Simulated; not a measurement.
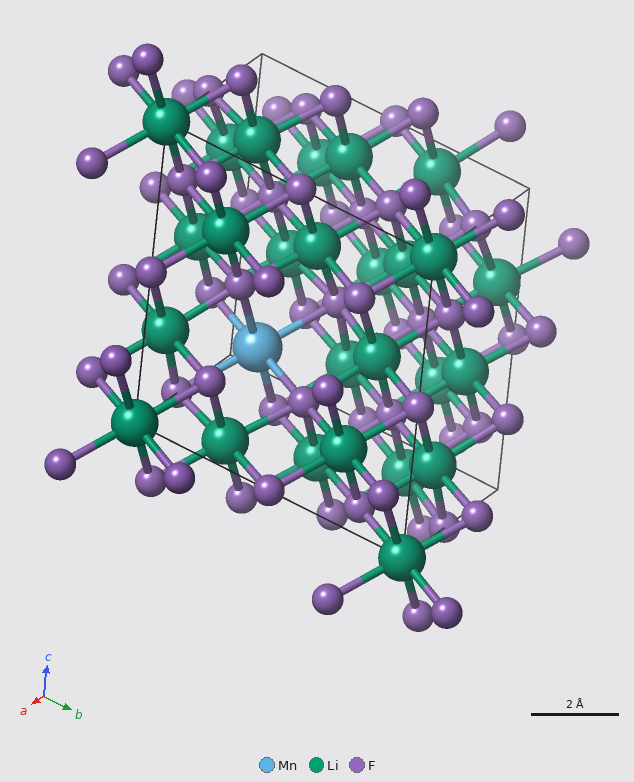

Figure 1. The starting structure (ball-and-stick view of the cell of the calculation, seen slightly off an axis; bonded neighbours outside the cell are drawn too). Near neighbours in the crystal (not all of them lie inside the picture): Mn has 6 F at 2.19 Å; Li has 6 F at 1.88 to 2.07 Å; F has 5 Li at 1.88 to 2.07 Å and 1 Mn at 2.19 Å; F has 6 Li at 2.00 to 2.03 Å.

## Li$_{15}$MnF$_{16}$: geometry relaxation (part 1 of 3)

- system: Li$_{15}$MnF$_{16}$ (defect cell, 32 atoms in the cell)
- method: DFT PBE, scalar-relativistic, plane waves, PAW, spin-polarised

The structure derives from a Materials Project entry. It belongs to a series of runs on one base structure; here: Mn on a Li site (a), charge +0, atoms relaxed at the host's cell, started again with a moment of 2 μB. Figures and captions count atoms from 1; the log counts them from 0 in places.

**The input**
```yaml
crystal:
  lattice:
    - [-4.0681815579, 4.0681815579, -4.0681815579]
    - [4.0681815579, -4.0681815579, -4.0681815579]
    - [-4.0681815579, -4.0681815579, 4.0681815579]
  atoms:
    - { symbol: Mn, position: [0.5, 0.25, 0.25], spin: 2.0 }
    - { symbol: Li, position: [0.2463803162, 0.25, 0.5036196838] }
    - { symbol: Li, position: [0.0, 0.25, 0.75] }
    - { symbol: Li, position: [0.7536196838, -0.0036196838, 0.25] }
    - { symbol: Li, position: [0.7536196838, 0.25, -0.0036196838] }
    - { symbol: Li, position: [0.5, -0.0036196838, 0.5036196838] }
    - { symbol: Li, position: [0.2463803162, -0.0036196838, 0.7427606324] }
    - { symbol: Li, position: [0.0, 0.75, 0.25] }
    - { symbol: Li, position: [0.9927606324, 0.9963803162, 0.9963803162] }
    - { symbol: Li, position: [0.7536196838, 0.7572393676, 0.5036196838] }
    - { symbol: Li, position: [0.5, 0.75, 0.75] }
    - { symbol: Li, position: [0.2463803162, 0.5036196838, 0.25] }
    - { symbol: Li, position: [0.2463803162, 0.7427606324, -0.0036196838] }
    - { symbol: Li, position: [0.0072393676, 0.5036196838, 0.5036196838] }
    - { symbol: Li, position: [0.7536196838, 0.5036196838, 0.7572393676] }
    - { symbol: Li, position: [0.5, 0.5036196838, -0.0036196838] }
    - { symbol: F, position: [0.7693489351, 0.25, 0.5193489351] }
    - { symbol: F, position: [0.5, 0.25, 0.75] }
    - { symbol: F, position: [0.2306510649, 0.25, -0.0193489351] }
    - { symbol: F, position: [0.0, 0.0, 0.5] }
    - { symbol: F, position: [0.0, 0.25, 0.25] }
    - { symbol: F, position: [0.75, 0.0, 0.75] }
    - { symbol: F, position: [0.5, -0.0193489351, -0.0193489351] }
    - { symbol: F, position: [0.25, 0.75, 0.5] }
    - { symbol: F, position: [0.2306510649, -0.0193489351, 0.25] }
    - { symbol: F, position: [0.0, 0.75, 0.75] }
    - { symbol: F, position: [0.75, 0.75, 0.0] }
    - { symbol: F, position: [0.5, 0.5193489351, 0.5193489351] }
    - { symbol: F, position: [0.5, 0.75, 0.25] }
    - { symbol: F, position: [0.25, 0.5, 0.75] }
    - { symbol: F, position: [0.0, 0.5, 0.0] }
    - { symbol: F, position: [0.7693489351, 0.5193489351, 0.25] }
  host:
    lattice:
      - [0.0, 2.0340907789, 2.0340907789]
      - [2.0340907789, 0.0, 2.0340907789]
      - [2.0340907789, 2.0340907789, 0.0]
    atoms:
      - { symbol: Li, position: [0.0, 0.0, 0.0] }
      - { symbol: F, position: [0.5, 0.5, 0.5] }
basis:
  ecutwfc: 420
  xc_grid: 2
kpoints:
  mp_grid: { grid: [2, 2, 2], shift: [0.5, 0.5, 0.5] }
hamiltonian:
  xc: pbe
scf:
  occupations: { method: gaussian, width: 0.01 }
output:
  forces: true
  stress: false
  eigenvalues: true
  populations: true
  charged_corrections:
    defect_position: [0.5, 0.25, 0.25]
    epsilon: [[11.1012, 0.0, 0.0], [0.0, 11.1012, 0.0], [0.0, 0.0, 11.1012]]
  write_density: true
  write_potential: true
  elf: true
  volumetric_format: npy
magnetization:
  spin_polarized: true
relax:
  adjacent_minimum: "off"
  f_tol: 0.025
  max_steps: 45
```

Launch command:
```bash
dft run input.yaml --threads 4 --pin off --max-ram 6144MiB --backend cpu --events-out ev --progress --plain --runs-dir out
```

**What the program printed**
```
Engine: dft, x86_64-unknown-linux-gnu
Pseudopotentials: kind: paw
Pseudopotential: Mn, paw, valence charge 15, recommended cutoff 420 eV (normal), Mn.paw
Pseudopotential: Li, paw, valence charge 3, recommended cutoff 420 eV (normal), Li.paw
Pseudopotential: F, paw, valence charge 7, recommended cutoff 420 eV (normal), F.paw
Functional definition: PBE
  parameter kappa = 0.804
  parameter beta = 0.06672455060314922
  exchange = pbe_x(kappa = kappa, mu = beta*pi^2/3)
  correlation = pbe_c(beta = beta)
Crystal: 32 atoms, lattice volume = 269.315 Å³
Basis set: ecut = 420 eV, 5281 PW (Γ), exchange–correlation on 96×96×96 points (8 copies of the dense FFT grid, shifted against one another)
Bands: 119, of which v1, the nominal top of the filled ones, is band 86 counted from 1 (85 counted from 0)
Symmetry: 48 space group operations
Space group: Im-3m (ITA 229), of the structure as read, at distance tolerance 6.5e-5 Å
Magnetic group: BNS 229.140 (UNI 1642), of the structure as read, at distance tolerance 6.5e-5 Å
k-points: 2 of 8
Non-local potential: Mn, projectors of the file, l = 0: 3, l = 1: 2, l = 2: 3, l = 3: 1
Non-local potential: Li, projectors of the file, l = 0: 3, l = 1: 2, l = 2: 1
Non-local potential: F, projectors of the file, l = 0: 2, l = 1: 2, l = 2: 1
PAW form: soft (Blöchl's): semilocal exchange-correlation on the pseudo side does not see the compensation charge
PAW one-centre angular grid: Mn, 590 points (default); XC on 64 Gauss nodes
PAW one-centre angular grid: Li, 110 points (default); XC on 64 Gauss nodes
PAW one-centre angular grid: F, 110 points (default); XC on 64 Gauss nodes
Initial density: superposition of atomic densities (chi_scale 0.1, normalization cell, long waves kept (reshape's long-wave potential 0.59 eV rms))
Starting moments: Σ|m| = 2 μB on 1 of 32 sites
Initial wavefunctions: pseudopotential atomic-orbital guess
Functional: x = pbe(κ = 0.804, μ = 0.2195149727645171), c = pbe(β = 0.06672455060314922)
SCF iter   1: F=—  HF=-19961.605537 eV  |F-HF|=—  |Δ(HF+E_count)|=         —  Δρ=1.47e-1 (↑1.39e-1 ↓1.47e-1)  dr2=2.50e2  dr2_m=4.44e-1  M=1.380 μB ∫|m|=2.375 μB  β_m=0.30  ethr=3.10e-3  ⟨swp⟩=5.5  Hψ=1856  notcnv=0  defer=69
Mixer restart at iter 1: flushing history
preconditioner: auto → Resta (q_TF=auto, 2.532 Å⁻¹)  ε∞=3.2  [insulator: Δε(μ)=0.020 eV  Ē_g=17.746 eV  σ=0.010 eV  W_gap=0.83  n_scr=78 (ndim 8)  ℏωp=26.2 eV  f_vac=0.000  D(μ)=76.68/eV (n_scr^D=1720)  ε∞_Penn≈3.2]
spin=Collinear: Resta preconditioning applied to the charge; magnetization (m = ρ↑ − ρ↓) channel mixes plain (no charge-response kernel on spin).
SCF iter   2: F=—  HF=-19947.121219 eV  |F-HF|=—  |Δ(HF+E_count)|=    1.45e1  Δρ=2.90e-2 (↑2.90e-2 ↓2.62e-2)  dr2=5.12e0  dr2_m=2.38e-1  M=2.507 μB ∫|m|=2.531 μB  β_m=0.30  ethr=3.10e-3  ⟨swp⟩=4.0  Hψ=1285  notcnv=0  defer=103
preconditioner: auto → Kerker (q_TF=auto, 2.532 Å⁻¹)  [metal: Δε(μ)=0.002 eV  Ē_g=18.716 eV  σ=0.010 eV  W_gap=0.09  n_scr=78 (ndim 8)  ℏωp=26.2 eV  f_vac=0.000  D(μ)=166.41/eV (n_scr^D=5424)]
spin=Collinear: Kerker preconditioning applied to the charge; magnetization (m = ρ↑ − ρ↓) channel mixes plain (no charge-response kernel on spin).
SCF iter   3: F=—  HF=-19945.863015 eV  |F-HF|=—  |Δ(HF+E_count)|=    1.26e0  Δρ=2.60e-2 (↑2.60e-2 ↓1.97e-2)  dr2=3.55e0  dr2_m=4.85e-1  M=2.815 μB ∫|m|=2.837 μB  β_m=0.60  ethr=2.97e-3  ⟨swp⟩=2.0  Hψ=589  notcnv=0  defer=103
SCF iter   4: F=—  HF=-19945.732350 eV  |F-HF|=—  |Δ(HF+E_count)|=   1.31e-1  Δρ=1.81e-2 (↑1.70e-2 ↓1.81e-2)  dr2=2.69e-1  dr2_m=6.53e-1  M=4.000 μB ∫|m|=4.013 μB  β_m=0.80  ethr=2.06e-3  ⟨swp⟩=2.8  Hψ=908  notcnv=0  defer=103
SCF iter   5: F=—  HF=-19946.411980 eV  |F-HF|=—  |Δ(HF+E_count)|=         —  Δρ=9.22e-3 (↑9.22e-3 ↓8.32e-3)  dr2=2.25e-1  dr2_m=8.27e-2  M=4.124 μB ∫|m|=4.142 μB  β_m=0.80  ethr=1.56e-4  ⟨swp⟩=2.5  Hψ=926  notcnv=0  defer=103
Mixer restart at iter 5: flushing history
SCF iter   6: F=—  HF=-19946.388662 eV  |F-HF|=—  |Δ(HF+E_count)|=   2.33e-2  Δρ=3.71e-3 (↑3.71e-3 ↓3.25e-3)  dr2=6.06e-2  dr2_m=2.13e-3  M=4.157 μB ∫|m|=4.168 μB  β_m=0.75  ethr=1.31e-4  ⟨swp⟩=2.8  Hψ=860  notcnv=0  defer=99
SCF iter   7: F=—  HF=-19946.374145 eV  |F-HF|=—  |Δ(HF+E_count)|=   1.45e-2  Δρ=8.73e-4 (↑8.73e-4 ↓7.27e-4)  dr2=4.76e-3  dr2_m=1.70e-4  M=4.153 μB ∫|m|=4.164 μB  β_m=0.76  ethr=3.53e-5  ⟨swp⟩=2.0  Hψ=760  notcnv=0  defer=99
SCF iter   8: F=—  HF=-19946.373142 eV  |F-HF|=—  |Δ(HF+E_count)|=   1.00e-3  Δρ=2.95e-4 (↑2.95e-4 ↓2.64e-4)  dr2=1.22e-3  dr2_m=2.39e-5  M=4.150 μB ∫|m|=4.161 μB  β_m=0.88  ethr=2.77e-6  ⟨swp⟩=2.0  Hψ=620  notcnv=0  defer=99
SCF iter   9: F=—  HF=-19946.373113 eV  |F-HF|=—  |Δ(HF+E_count)|=   2.88e-5  Δρ=5.20e-4 (↑2.28e-4 ↓5.20e-4)  dr2=1.45e-3  dr2_m=1.09e-4  M=4.124 μB ∫|m|=4.136 μB  β_m=0.88  ethr=7.08e-7  ⟨swp⟩=2.0  Hψ=831  notcnv=0  defer=99
SCF iter  10: F=—  HF=-19946.373078 eV  |F-HF|=—  |Δ(HF+E_count)|=   3.57e-5  Δρ=2.91e-4 (↑1.05e-4 ↓2.91e-4)  dr2=5.17e-4  dr2_m=7.73e-5  M=4.123 μB ∫|m|=4.135 μB  β_m=0.94  ethr=7.08e-7  ⟨swp⟩=2.0  Hψ=797  notcnv=0  defer=99
SCF iter  11: F=—  HF=-19946.372972 eV  |F-HF|=—  |Δ(HF+E_count)|=   1.05e-4  Δρ=1.06e-4 (↑1.06e-4 ↓9.52e-5)  dr2=1.19e-4  dr2_m=1.02e-5  M=4.119 μB ∫|m|=4.131 μB  β_m=0.97  ethr=3.00e-7  ⟨swp⟩=2.5  Hψ=718  notcnv=0  defer=99
SCF iter  12: F=—  HF=-19946.372936 eV  |F-HF|=—  |Δ(HF+E_count)|=   3.65e-5  Δρ=1.95e-4 (↑9.17e-5 ↓1.95e-4)  dr2=1.04e-4  dr2_m=2.64e-5  M=4.127 μB ∫|m|=4.138 μB  β_m=0.99  ethr=6.93e-8  ⟨swp⟩=2.0  Hψ=719  notcnv=0  defer=99
SCF iter  13: F=—  HF=-19946.372972 eV  |F-HF|=—  |Δ(HF+E_count)|=   3.58e-5  Δρ=9.18e-5 (↑3.30e-5 ↓9.18e-5)  dr2=3.19e-5  dr2_m=4.84e-6  M=4.137 μB ∫|m|=4.148 μB  β_m=0.99  ethr=6.03e-8  ⟨swp⟩=2.0  Hψ=830  notcnv=0  defer=99
SCF iter  14: F=—  HF=-19946.372979 eV  |F-HF|=—  |Δ(HF+E_count)|=   7.04e-6  Δρ=3.63e-5 (↑1.31e-5 ↓3.63e-5)  dr2=5.82e-6  dr2_m=6.91e-7  M=4.139 μB ∫|m|=4.150 μB  β_m=1.00  ethr=1.85e-8  ⟨swp⟩=2.0  Hψ=807  notcnv=0  defer=99
SCF iter  15: F=—  HF=-19946.372979 eV  |F-HF|=—  |Δ(HF+E_count)|=   2.52e-7  Δρ=1.35e-5 (↑4.83e-6 ↓1.35e-5)  dr2=7.10e-7  dr2_m=1.03e-7  M=4.139 μB ∫|m|=4.150 μB  β_m=1.00  ethr=3.38e-9  ⟨swp⟩=2.0  Hψ=825  notcnv=0  defer=99
SCF iter  16: F=—  HF=-19946.372979 eV  |F-HF|=—  |Δ(HF+E_count)|=   7.96e-8  Δρ=8.62e-6 (↑3.89e-6 ↓8.62e-6)  dr2=3.03e-7  dr2_m=4.47e-8  M=4.139 μB ∫|m|=4.150 μB  β_m=0.92  ethr=4.13e-10  ⟨swp⟩=2.0  Hψ=789  notcnv=0  defer=99
SCF iter  17: F=—  HF=-19946.372979 eV  |F-HF|=—  |Δ(HF+E_count)|=   1.99e-9  Δρ=4.12e-6 (↑2.15e-6 ↓4.12e-6)  dr2=6.62e-8  dr2_m=1.13e-8  M=4.139 μB ∫|m|=4.150 μB  β_m=0.88  ethr=1.76e-10  ⟨swp⟩=2.0  Hψ=825  notcnv=0  defer=99
SCF iter  18: F=-19946.372975 eV  HF=-19946.372979 eV  |F-HF|=4.21e-6  |Δ(HF+E_count)|=   4.67e-8  Δρ=4.26e-5 (↑1.18e-5 ↓4.26e-5)  dr2=5.46e-6  dr2_m=1.33e-6  M=4.141 μB ∫|m|=4.152 μB  ethr=3.85e-11  ⟨swp⟩=19.2  Hψ=3818  notcnv=0
SCF 1 converged in 18 iterations: F = -19946.372975 eV  dr2 = 5.46e-6
  greatest PAW one-centre occupation: 1.006 electrons in one spin orbital (limit 2), on the Mn atom at site 0 (counted from 0), in its partial waves of l = 1
relax step   1: F+E_penalty+E_count = -19946.37297482 eV  Δ(F+E_penalty+E_count) = +0.000e0 eV  max|allowed force component| = 2.068e-2 eV/Å  Δτ_max = 0.0000 Å  (18 SCF iters, dr2 threshold 1.56e-5 eV, accepted)
Initial density: handed on by an earlier stage of this run
Starting moments: Σ|m| = 2 μB on 1 of 32 sites; this step starts from the density that it was given
Initial wavefunctions: those handed on with the density
iter 1 solved again at ethr=4.05e-12 eV; its pass at ethr=3.10e-3 eV (dr2=6.97e-9 eV) is discarded
SCF iter   1: F=—  HF=-19946.372979 eV  |F-HF|=—  |Δ(HF+E_count)|=         —  Δρ=6.97e-7 (↑6.78e-7 ↓6.97e-7)  dr2=7.00e-9  dr2_m=9.01e-11  M=4.139 μB ∫|m|=4.150 μB  β_m=0.65  ethr=4.05e-12  ⟨swp⟩=1.0  Hψ=1128  notcnv=0
preconditioner: auto → Kerker (q_TF=auto, 2.298 Å⁻¹)  [metal: Δε(μ)=0.007 eV  Ē_g=14.492 eV  σ=0.010 eV  W_gap=0.40  n_scr=54 (ndim 8)  ℏωp=22.9 eV  f_vac=0.000  D(μ)=142.70/eV (n_scr^D=4212)]
spin=Collinear: Kerker preconditioning applied to the charge; magnetization (m = ρ↑ − ρ↓) channel mixes plain (no charge-response kernel on spin).
SCF iter   2: F=—  HF=-19946.372979 eV  |F-HF|=—  |Δ(HF+E_count)|=   1.24e-9  Δρ=5.55e-7 (↑3.55e-7 ↓5.55e-7)  dr2=3.55e-9  dr2_m=1.87e-10  M=4.139 μB ∫|m|=4.150 μB  β_m=0.65  ethr=4.05e-12  ⟨swp⟩=2.0  Hψ=548  notcnv=0
SCF iter   3: F=—  HF=-19946.372979 eV  |F-HF|=—  |Δ(HF+E_count)|=  8.00e-11  Δρ=4.23e-7 (↑3.23e-7 ↓4.23e-7)  dr2=1.80e-9  dr2_m=2.13e-10  M=4.139 μB ∫|m|=4.150 μB  β_m=0.82  ethr=2.06e-12  ⟨swp⟩=2.0  Hψ=491  notcnv=0
SCF iter   4: F=—  HF=-19946.372979 eV  |F-HF|=—  |Δ(HF+E_count)|=  9.57e-10  Δρ=3.50e-7 (↑1.12e-7 ↓3.50e-7)  dr2=8.48e-10  dr2_m=5.56e-11  M=4.139 μB ∫|m|=4.150 μB  β_m=0.91  ethr=1.05e-12  ⟨swp⟩=2.0  Hψ=798  notcnv=0
SCF iter   5: F=—  HF=-19946.372979 eV  |F-HF|=—  |Δ(HF+E_count)|=  3.67e-10  Δρ=2.98e-7 (↑2.98e-7 ↓2.30e-7)  dr2=3.80e-10  dr2_m=1.01e-10  M=4.139 μB ∫|m|=4.150 μB  β_m=0.95  ethr=1.00e-12  ⟨swp⟩=2.0  Hψ=824  notcnv=0
SCF iter   6: F=—  HF=-19946.372979 eV  |F-HF|=—  |Δ(HF+E_count)|=  4.00e-11  Δρ=1.03e-7 (↑4.97e-8 ↓1.03e-7)  dr2=1.21e-10  dr2_m=3.47e-12  M=4.139 μB ∫|m|=4.150 μB  β_m=0.98  ethr=1.00e-12  ⟨swp⟩=2.0  Hψ=491  notcnv=0
SCF iter   7: F=-19946.372979 eV  HF=-19946.372979 eV  |F-HF|=3.31e-9  |Δ(HF+E_count)|=  4.37e-11  Δρ=1.19e-6 (↑3.51e-7 ↓1.19e-6)  dr2=4.30e-9  dr2_m=1.02e-9  M=4.139 μB ∫|m|=4.150 μB  ethr=1.00e-12  ⟨swp⟩=3.5  Hψ=1727  notcnv=0
SCF 2 converged in 7 iterations: F = -19946.372979 eV  dr2 = 4.30e-9
relax step   2: F+E_penalty+E_count = -19946.37297898 eV  Δ(F+E_penalty+E_count) = -4.164e-6 eV  max|allowed force component| = 2.054e-2 eV/Å  Δτ_max = 0.0000 Å  (7 SCF iters, accepted)
```

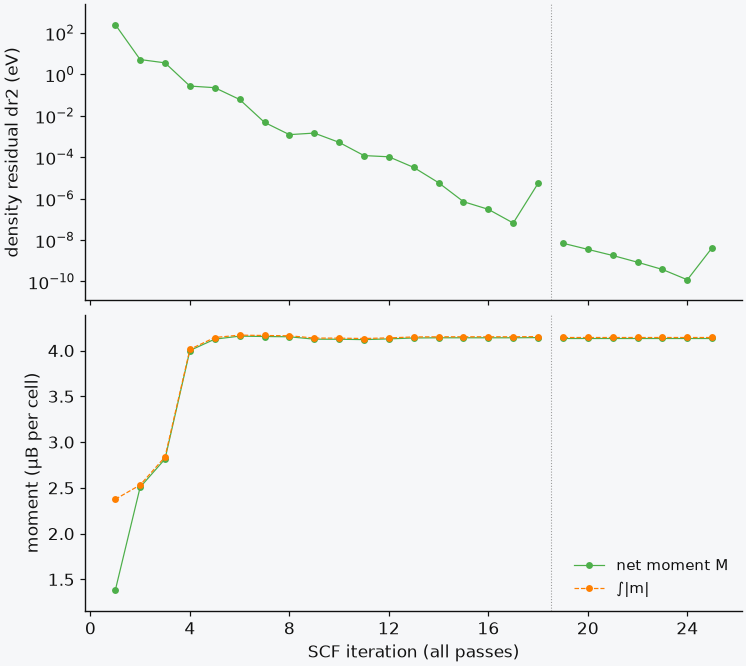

Figure 2. Convergence of the self-consistent field: density residual dr2 and magnetic moment against the SCF iteration. The dotted lines part the SCF passes of the relaxation: geometry steps, rejected trials and re-solves on a re-selected basis. The passes take 18 and 7 iterations. The net moment goes from 1.4 to 4.1 μB per cell.

Timing: the PBE relaxation behind this (32 atoms in its input) took 3.6 s of wall time on 4 threads of AMD EPYC 9R45 (Zen 5), with a peak memory of 1 GiB. The machine was shared, and the program was a development build.
